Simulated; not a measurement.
**NH− (doublet): correlated methods under varied settings**

Aim: run NH− (doublet) at one geometry under a spread of methods and options, and see what each costs and gives.

Method: the settings change from run to run; program: unnamed code, Gaussian basis.

21 further runs of the same task are left out: 9 that didn't finish, 12 set aside as unsound or not needed.

## (1) The system

The geometry is a PBE0/def2-TZVP stationary point (not a proven minimum) of the parent state, kept for this charge and spin.

2 atoms, charge -1, spin multiplicity 2.

Atoms are counted from 1 here; the program's logs count them from 0.

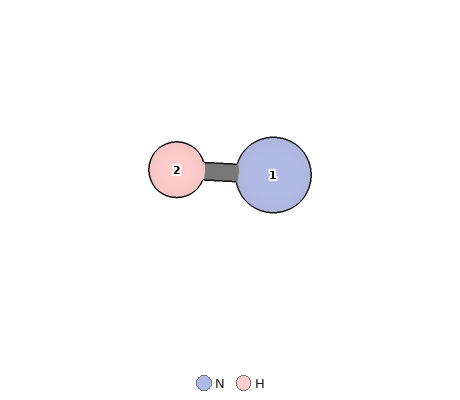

The structure; nitrogen light blue, hydrogen pink; atoms are numbered from 1 in the order of the file.

Geometry (Å):

```xyz
2
charge -1, multiplicity 2
N     0.0000    0.0000    0.0000
H     0.0000    0.0000    1.0397
```

## (2) HF/STO-3G

File in.yaml:

```yaml
crystal:
  periodic: [false, false, false]
  atoms:
    - {symbol: N, position_ang: [0.000000, 0.000000, 0.000000]}
    - {symbol: H, position_ang: [0.000000, 0.000000, 1.039652]}
basis:
  gaussian: {orbitals: STO-3G}
total_charge: -1
magnetization: {spin_polarized: false, initial_magnetization: 1}
hamiltonian: {xc: hf, pseudopotentials: {relativity: scalar}}
output: {orbitals: {seedname: orbitals}}
```

On the command line:

```console
dft run in.yaml --threads 1 --pin off --events-out ev --progress --plain --max-ram 2393MiB
```

Log:

```text
Functional definition: HF
  name "HF"
  cite "Fock, Z. Phys. 61, 126 (1930) doi:10.1007/BF01340294"
  parent pbe
  exchange = exact_x
  correlation = 0
71 factors; integrals over basis functions are off by at most 1.4e-5 eV
mean field evaluation 1: about -1468.4240 eV, gradient 9.5e0 eV
mean field evaluation 2: about -1468.4424 eV, gradient 9.6e0 eV
mean field evaluation 4: about -1468.8059 eV, gradient 8.9e-2 eV
mean field evaluation 8: about -1468.8055 eV, gradient 1.7e-5 eV
mean field -1468.80545072 eV, -53.9776047220 hartree, gradient 1.7e-5 eV, S^2 0.750000; 0 other end points of the search recorded, 0 dependent functions left out
reference -1468.80545072 eV, -53.9776047220 hartree; 5, 4 occupied and 1, 2 virtual orbitals, 71 factors
Total energy: -1468.80545072 eV, -53.9776047220 hartree
Relativity: scalar
```

Wall time 0.06 s (1 thread of Arm Neoverse V2, shared host).

## (3) BCCD on UHF/aug-cc-pVDZ

File in.yaml:

```yaml
crystal:
  periodic: [false, false, false]
  atoms:
    - {symbol: N, position_ang: [0.000000, 0.000000, 0.000000]}
    - {symbol: H, position_ang: [0.000000, 0.000000, 1.039652]}
basis:
  gaussian: {orbitals: aug-cc-pVDZ}
total_charge: -1
magnetization: {spin_polarized: true, initial_magnetization: 1}
correlation: {method: bccd, electrons: outside_noble_gas}
accuracy: high
output: {forces: true}
```

Same command.

Log, shortened:

```text
Functional definition: HF
  name "HF"
  cite "Fock, Z. Phys. 61, 126 (1930) doi:10.1007/BF01340294"
  parent pbe
[...]
539 factors; integrals over basis functions are off by at most 3.3e-9 eV
[...]
mean field -1494.82900671 eV, -54.9339527651 hartree, gradient 1.9e-8 eV, S^2 1.766195; 11 other end points of the search recorded, 0 dependent functions left out
determinant -1494.82900671 eV, -54.9339527651 hartree, with singles and doubles -1498.48350930 eV, -55.0682532580 hartree
determinant -1494.38612637 eV, -54.9176772129 hartree, with singles and doubles -1499.38117834 eV, -55.1012419870 hartree
determinant -1494.00503250 eV, -54.9036722714 hartree, with singles and doubles -1497.93881977 eV, -55.0482362870 hartree
determinant -1492.00365388 eV, -54.8301229637 hartree, with singles and doubles -1496.40026709 eV, -54.9916955190 hartree
[...]
determinant -1494.82900671 eV, -54.9339527651 hartree, with singles and doubles -1498.50758836 eV, -55.0691381474 hartree
determinant -1494.38612637 eV, -54.9176772129 hartree, with singles and doubles -1499.38424491 eV, -55.1013546814 hartree
1 core orbitals not correlated: weight in the atoms' cores, before any rotation towards them, 1.000 or more for the frozen orbitals, at most 0.000 for the correlated occupied ones
reference -1494.38612637 eV, -54.9176772129 hartree; 4, 3 occupied and 27, 28 virtual orbitals, 539 factors
second order -4.57663731 eV of doubles, -0.00000000 eV of singles
cycle   1  -4.97584965 eV  change    2.2e-2 eV  update   1.3e-2
[...]
cycle  23  -4.97876273 eV  change  -8.7e-10 eV  update  8.4e-10
[...]
Total energy: -1499.36488910 eV, -55.1006433685 hartree
Atom 0 at     0.000000     0.000000     0.000000 Å, force    -0.000000    -0.000000    -0.443173 eV/Å
Atom 1 at     0.000000     0.000000     1.039652 Å, force     0.000000     0.000000     0.443173 eV/Å
Dipole moment:     0.000000    -0.000000     0.308662 e Å
```

Run time: 4 s. Hardware: 1 thread of Arm Neoverse V2, shared host.

From the report: ⟨S²⟩ of the determinant 0.795 (pure doublet: 0.75); correlation -4.9788 eV; largest double amplitude 0.07.

## (4) CISD/def2-mTZVP

File in.yaml:

```yaml
crystal:
  periodic: [false, false, false]
  atoms:
    - {symbol: N, position_ang: [0.000000, 0.000000, 0.000000]}
    - {symbol: H, position_ang: [0.000000, 0.000000, 1.039652]}
basis:
  gaussian: {orbitals: def2-mTZVP}
total_charge: -1
magnetization: {spin_polarized: false, initial_magnetization: 1}
correlation: {active_space: {ras: {orbitals: [3, 1, 17], electrons: 7, max_holes: 2, max_particles: 2}, fixed_orbitals: true}}
output: {forces: true}
```

Launched as before.

Log, shortened:

```text
Functional definition: HF
  name "HF"
  cite "Fock, Z. Phys. 61, 126 (1930) doi:10.1007/BF01340294"
  parent pbe
[...]
190 factors; integrals over basis functions are off by at most 1.3e-3 eV
[...]
mean field -1494.00635958 eV, -54.9037210407 hartree, gradient 3.2e-6 eV, S^2 0.750000; 2 other end points of the search recorded, 0 dependent functions left out
reference -1494.00635958 eV, -54.9037210407 hartree; 5, 4 occupied and 17, 18 virtual orbitals, 190 factors
state -1498.43206790 eV, -55.0663628218 hartree
[...]
Total energy: -1498.43206790 eV, -55.0663628218 hartree
Atom 0 at     0.000000     0.000000     0.000000 Å, force    -0.000000     0.000000    -0.491905 eV/Å
Atom 1 at     0.000000     0.000000     1.039652 Å, force     0.000000    -0.000000     0.491905 eV/Å
Dipole moment:     0.000000     0.000000     0.344226 e Å
```

It took 0.58 s on 1 thread of Arm Neoverse V2, shared host.

From the report: 2,083 determinants.

## (5) CCSD(T) on ROHF/pcseg-2

File in.yaml:

```yaml
crystal:
  periodic: [false, false, false]
  atoms:
    - {symbol: N, position_ang: [0.000000, 0.000000, 0.000000]}
    - {symbol: H, position_ang: [0.000000, 0.000000, 1.039652]}
basis:
  gaussian: {orbitals: pcseg-2}
total_charge: -1
magnetization: {spin_polarized: false, initial_magnetization: 1}
correlation: {method: ccsd_t, electrons: all}
accuracy: high
scf: {lower_state_search: light}
```

Same command.

Log, shortened:

```text
Functional definition: HF
  name "HF"
  cite "Fock, Z. Phys. 61, 126 (1930) doi:10.1007/BF01340294"
  parent pbe
[...]
593 factors; integrals over basis functions are off by at most 3.3e-9 eV
[...]
mean field -1494.24302124 eV, -54.9124181962 hartree, gradient 1.1e-8 eV, S^2 0.750000; 2 other end points of the search recorded, 0 dependent functions left out
[...]
reference -1494.24302124 eV, -54.9124181962 hartree; 5, 4 occupied and 39, 40 virtual orbitals, 593 factors
second order -5.32489522 eV of doubles, -0.07332313 eV of singles
cycle   1  -5.60354601 eV  change   -2.0e-1 eV  update   4.0e-2
[...]
cycle  22  -5.74814892 eV  change   2.6e-10 eV  update  6.9e-10
perturbative correction -0.17980694 eV, -0.0066077831 hartree
Total energy: -1500.17097710 eV, -55.1302665558 hartree
```

Run time: 1.8 s. Hardware: 1 thread of Arm Neoverse V2, shared host.

From the report: correlation -5.9280 eV; T1 0.013; largest double amplitude 0.07.

## (6) The runs in one table

Where basis and cores are those of an earlier UCCSDT(Q)/aug-cc-pVDZ run (-1499.5953 eV), and the state is the same kind, the miss against it is given.

```tsv
level	correlated	functions	energy (eV)	from UCCSDT(Q) (meV)	time
HF/STO-3G (relativity set)		6	-1468.8055		0.06 s
BCCD on UHF/aug-cc-pVDZ	outside noble gas	32	-1499.3649	230.5	4 s
CISD/def2-mTZVP	outside noble gas	22	-1498.4321		0.58 s
CCSD(T) on ROHF/pcseg-2	all	44	-1500.1710		1.8 s
```

## (7) Summary of results

| quantity | value |
| --- | --- |
| runs | 4 |
| quickest | HF/STO-3G (relativity set), 0.06 s |
| slowest | BCCD on UHF/aug-cc-pVDZ, 4 s |

What this shows: Total energies in different bases, with other cores or another treatment of relativity can't be set against each other. BCCD on UHF/aug-cc-pVDZ took 67 times as long as HF/STO-3G (relativity set); the jobs differ in more than the method.
